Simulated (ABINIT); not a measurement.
## Optical-spectrum calculation of NbB2 (part 1 of 2)

System: NbB2 (P6/mmm, 3 atoms in the cell).
Method: Kohn-Sham DFT of a periodic cell, LDA, PseudoDojo NC SR LDA v0.4.1 standard, no spin polarisation (ABINIT 10.8.3).

The structure derives from an entry of the Crystallography Open Database.

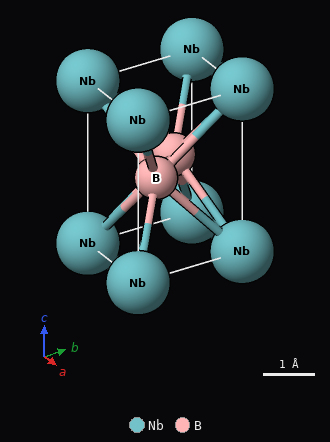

**Figure 1.** The input geometry (ball-and-stick view of the cell of the calculation, seen slightly off an axis). An atom can appear more than once, as a periodic image. Near neighbours in the periodic cell (some may lie outside the picture): Nb has 12 B at 2.43 Å; B has 3 B at 1.78 Å and 6 Nb at 2.43 Å.

Input:
```
# Datasets
ndtset 3

# Pseudopotentials
pp_dirpath "./"
pseudos "Nb.upf, B.upf"

# Structure
acell 3.086 3.086 3.306 Angstrom
rprim
     1.0000000000     0.0000000000     0.0000000000
    -0.5000000000     0.8660254038     0.0000000000
     0.0000000000     0.0000000000     1.0000000000
ntypat 2
znucl 41 5
natom 3
typat 1 2 2
xred
            0.0            0.0            0.0
            2/3            1/3            1/2
            1/3            2/3            1/2

# Plane-wave basis
ecut 952.398519 eV

# k points
ngkpt 12 12 8
nshiftk 1
shiftk 0.0 0.0 0.5
istwfk *1

# Exchange and correlation
ixc 7

# Bands and occupations
occopt 3
tsmear 0.05 eV

# SCF cycle
nstep 80

# Output
iomode 3
prteig 0
prtebands 0

# Dataset 1: ground state
nband1 14
tolvrs1 1.0e-12
prtden1 1
prtwf1 0
kptopt1 1

# Dataset 2: empty bands at fixed density
iscf2 -3
getden2 1
nband2 26
nbdbuf2 4
tolwfr2 1.0e-12
nstep2 120
prtden2 0
kptopt2 1

# Dataset 3: wave functions and velocity matrix elements in the full zone
optdriver3 8
wfk_task3 "wfk_optics_fullbz"
getwfk3 2
nband3 22
kptopt3 1
prtevk3 1
inclvkb3 2
```

File optic.abi:
```
&FILES
 ddkfile_1 = 'runo_DS3_1_EVK.nc',
 ddkfile_2 = 'runo_DS3_2_EVK.nc',
 ddkfile_3 = 'runo_DS3_3_EVK.nc',
 wfkfile = 'runo_DS3_WFK.nc'
/
&PARAMETERS
 broadening = 0.001837,
 domega = 0.002,
 maxomega = 0.8,
 scissor = 0.000000,
 tolerance = 0.002
/
&COMPUTATIONS
 num_lin_comp = 2,
 lin_comp = 11,33,
 num_nonlin_comp = 0
/
```

Command:
```bash
abinit run.abi > log 2>&1
optic optic.abi > optic.log 2>&1
```

The program's output:
```
.Version 10.8.3 of ABINIT
 DATASET    1 : space group P6/m m m (#191); Bravais hP (primitive hexag.)
================================================================================
 Values of the parameters that define the memory need for DATASET  1.
     intxc =       0    ionmov =       0      iscf =       7    lmnmax =       6
     lnmax =       6     mgfft =      36  mpssoang =       3    mqgrid =    3001
     natom =       3  nloc_mem =       1    nspden =       1   nspinor =       1
    nsppol =       1      nsym =      24    n1xccc =    2501    ntypat =       2
    occopt =       3   xclevel =       1
       mpw =        1847          nfft =       36864          nkpt =          76
================================================================================
================================================================================

 DATASET    2 : space group P6/m m m (#191); Bravais hP (primitive hexag.)
================================================================================
 Values of the parameters that define the memory need for DATASET  2.
     intxc =       0    ionmov =       0      iscf =      -3    lmnmax =       6
     lnmax =       6     mgfft =      36  mpssoang =       3    mqgrid =    3001
     natom =       3  nloc_mem =       1    nspden =       1   nspinor =       1
    nsppol =       1      nsym =      24    n1xccc =    2501    ntypat =       2
    occopt =       3   xclevel =       1
       mpw =        1847          nfft =       36864          nkpt =          76
================================================================================
================================================================================

 DATASET    3 : space group P6/m m m (#191); Bravais hP (primitive hexag.)
================================================================================
 Values of the parameters that define the memory need for DATASET  3.
     intxc =       0    ionmov =       0      iscf =       7    lmnmax =       6
     lnmax =       6     mgfft =      36  mpssoang =       3    mqgrid =    3001
     natom =       3  nloc_mem =       1    nspden =       1   nspinor =       1
    nsppol =       1      nsym =      24    n1xccc =    2501    ntypat =       2
    occopt =       3   xclevel =       1
       mpw =        1847          nfft =       36864          nkpt =          76
================================================================================
================================================================================

--------------------------------------------------------------------------------
------------- Echo of variables that govern the present computation ------------
--------------------------------------------------------------------------------
 -outvars: echo values of preprocessed input variables --------
            acell      5.8316948246E+00  5.8316948246E+00  6.2474345723E+00 Bohr
              amu      9.29063800E+01  1.08110000E+01
             ecut      3.50000000E+01 Hartree
           getden1          0
           getden2          1
           getden3          0
           getwfk1          0
           getwfk2          0
           getwfk3          2
             iscf1          7
             iscf2         -3
             iscf3          7
              ixc           7
           jdtset        1    2    3
                       outvar_i_n : Printing only first  50 k-points.
         kptrlatt       12    0    0      0   12    0      0    0    8
          kptrlen      4.99794766E+01
            natom           3
            nband1         14
            nband2         26
            nband3         22
           nbdbuf1          0
           nbdbuf2          4
           nbdbuf3          0
           ndtset           3
            ngfft          32      32      36
             nkpt          76
            nstep1         80
            nstep2        120
            nstep3         80
             nsym          24
           ntypat           2
                       prtocc : prtvol=0, do not print more k-points.
                       prtocc : prtvol=0, do not print more k-points.
                       prtocc : prtvol=0, do not print more k-points.
           occopt           3
        optdriver1          0
        optdriver2          0
        optdriver3          8
           prtden1          1
           prtden2          0
           prtden3          1
        prtebands           0
           prteig           0
           prtevk1          0
           prtevk2          0
           prtevk3          1
            prtwf1          0
            prtwf2          1
            prtwf3          1
            rprim      1.0000000000E+00  0.0000000000E+00  0.0000000000E+00
                      -5.0000000000E-01  8.6602540380E-01  0.0000000000E+00
                       0.0000000000E+00  0.0000000000E+00  1.0000000000E+00
           shiftk      0.00000000E+00  0.00000000E+00  5.00000000E-01
          spgroup         191
           tolvrs1     1.00000000E-12
           tolvrs2     0.00000000E+00
           tolvrs3     0.00000000E+00
           tolwfr1     0.00000000E+00
           tolwfr2     1.00000000E-12
           tolwfr3     0.00000000E+00
           tsmear      1.83746611E-03 Hartree
            typat      1  2  2
         wfk_task1          0
         wfk_task2          0
         wfk_task3          7
                       outvars : Printing only first  50 k-points.
           xangst      0.0000000000E+00  0.0000000000E+00  0.0000000000E+00
                       1.5430000000E+00  8.9085146538E-01  1.6530000000E+00
                       2.1231492200E-17  1.7817029308E+00  1.6530000000E+00
            xcart      0.0000000000E+00  0.0000000000E+00  0.0000000000E+00
                       2.9158474123E+00  1.6834652884E+00  3.1237172861E+00
                       4.0121705503E-17  3.3669305768E+00  3.1237172861E+00
             xred      0.0000000000E+00  0.0000000000E+00  0.0000000000E+00
                       6.6666666667E-01  3.3333333333E-01  5.0000000000E-01
                       3.3333333333E-01  6.6666666667E-01  5.0000000000E-01
            znucl       41.00000    5.00000

================================================================================

 chkinp: Checking input parameters for consistency, jdtset=   1.

 chkinp: Checking input parameters for consistency, jdtset=   2.

 chkinp: Checking input parameters for consistency, jdtset=   3.

================================================================================
== DATASET  1 ==================================================================

--- !DatasetInfo
iteration_state: {dtset: 1, }
dimensions: {natom: 3, nkpt: 76, mband: 14, nsppol: 1, nspinor: 1, nspden: 1, mpw: 1847, }
cutoff_energies: {ecut:  35.0, pawecutdg:  -1.0, }
electrons: {nelect:   1.90000000E+01, charge:   0.00000000E+00, occopt:   3.00000000E+00, tsmear:   1.83746611E-03, }
meta: {optdriver: 0, ionmov: 0, optcell: 0, iscf: 7, paral_kgb: 0, }
...

 Exchange-correlation functional for the present dataset will be:
  LDA: Perdew-Wang 92 LSD fit to Ceperley-Alder data - ixc=7
  J.P.Perdew and Y.Wang, PRB 45, 13244 (1992)

 Real(R)+Recip(G) space primitive vectors, cartesian coordinates (Bohr,Bohr^-1):
 R(1)=  5.8316948  0.0000000  0.0000000  G(1)=  0.1714767  0.0990021  0.0000000
 R(2)= -2.9158474  5.0503959  0.0000000  G(2)=  0.0000000  0.1980043  0.0000000
 R(3)=  0.0000000  0.0000000  6.2474346  G(3)=  0.0000000  0.0000000  0.1600657
 Unit cell volume ucvol=  1.8400174E+02 bohr^3
 Angles (23,13,12)=  9.00000000E+01  9.00000000E+01  1.20000000E+02 degrees

 getcut: wavevector=  0.0000  0.0000  0.0000  ngfft=  32  32  36
         ecut(hartree)=     35.000   => boxcut(ratio)=   2.06042

--- Pseudopotential description ------------------------------------------------
- pspini: atom type   1  psp file is ./Nb.upf
  41.00000  13.00000  180309                  znucl, zion, pspdat
12 -1012 2 -1 1640                            pspcod,pspxc,lmax,lloc,mmax
     nproj     2     2     2

- pspini: atom type   2  psp file is ./B.upf
   5.00000   3.00000  180309                  znucl, zion, pspdat
12 -1012 1 -1 1498                            pspcod,pspxc,lmax,lloc,mmax
     nproj     2     2     0

   4.18089525E+02                                ecore*ucvol(ha*bohr**3)
--------------------------------------------------------------------------------

================================================================================

--- !BeginCycle
iteration_state: {dtset: 1, }
solver: {iscf: 7, nstep: 80, nline: 4, wfoptalg: 0, }
tolerances: {tolvrs: 1.00E-12, }
...

     iter   Etot(hartree)      deltaE(h)  residm     vres2
 ETOT  1  -68.045117853218    -6.805E+01 1.232E-01 1.525E+03
 ETOT  2  -68.018668758643     2.645E-02 9.453E-02 1.654E+03
 ETOT  3  -68.346271394918    -3.276E-01 2.039E-02 6.338E+00
 ETOT  4  -68.347596769395    -1.325E-03 9.247E-03 8.789E-01
 ETOT  5  -68.347764369174    -1.676E-04 4.885E-03 2.163E-02
 ETOT  6  -68.347768667200    -4.298E-06 4.317E-03 2.717E-03
 ETOT  7  -68.347769230036    -5.628E-07 1.979E-03 5.997E-07
 ETOT  8  -68.347769230411    -3.752E-10 9.353E-04 2.960E-08
 ETOT  9  -68.347769230417    -5.599E-12 5.642E-04 1.434E-09
 ETOT 10  -68.347769230418    -1.208E-12 2.323E-04 1.573E-10
 ETOT 11  -68.347769230417     5.969E-13 1.433E-04 3.889E-12
 ETOT 12  -68.347769230417     4.405E-13 7.043E-05 2.215E-15

 At SCF step   12       vres2   =  2.21E-15 < tolvrs=  1.00E-12 =>converged.

 Cartesian components of stress tensor (hartree/bohr^3)
  sigma(1 1)=  1.86265936E-04  sigma(3 2)=  0.00000000E+00
  sigma(2 2)=  1.86265936E-04  sigma(3 1)=  0.00000000E+00
  sigma(3 3)=  2.21700450E-04  sigma(2 1)=  0.00000000E+00
```
